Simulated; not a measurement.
# ZnCo₃C: crystal structure

ZnCo₃C in the cubic space group Pm3̄m, a = 3.684 Å. Cell and atoms were relaxed with PBEsol.

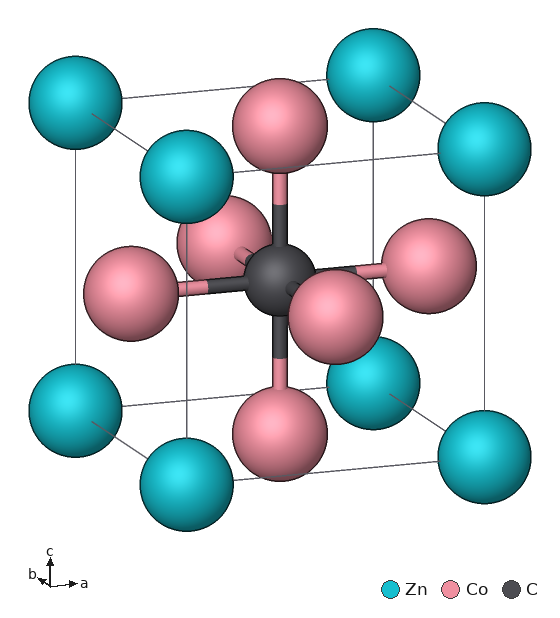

The picture shows more atoms than one cell owns: a corner is shared by eight cells, an edge by four and a face by two. That gives:

| element | place | drawn | share of each | atoms |
| --- | --- | --- | --- | --- |
| Zn | at a corner | 8 | 1/8 | 1 |
| Co | on a face | 6 | 1/2 | 3 |
| C | inside | 1 | 1 | 1 |

So the cell holds 1 Zn, 3 Co and 1 C, which is one formula unit of ZnCo₃C.

Its volume is 49.99 Å³ and the atoms in it weigh 254.19 u, so the density is 254.19 × 1.6605 / 49.99 = 8.44 g/cm³.

The run says nothing on whether this crystal structure is the stable one.

Run time: 28 s on 4 threads of Arm Neoverse V1, shared host (cell relaxation, PBEsol, spin-polarised, ZnCo3C, 5 atoms, k-mesh 10×10×10, cutoff 420 eV).
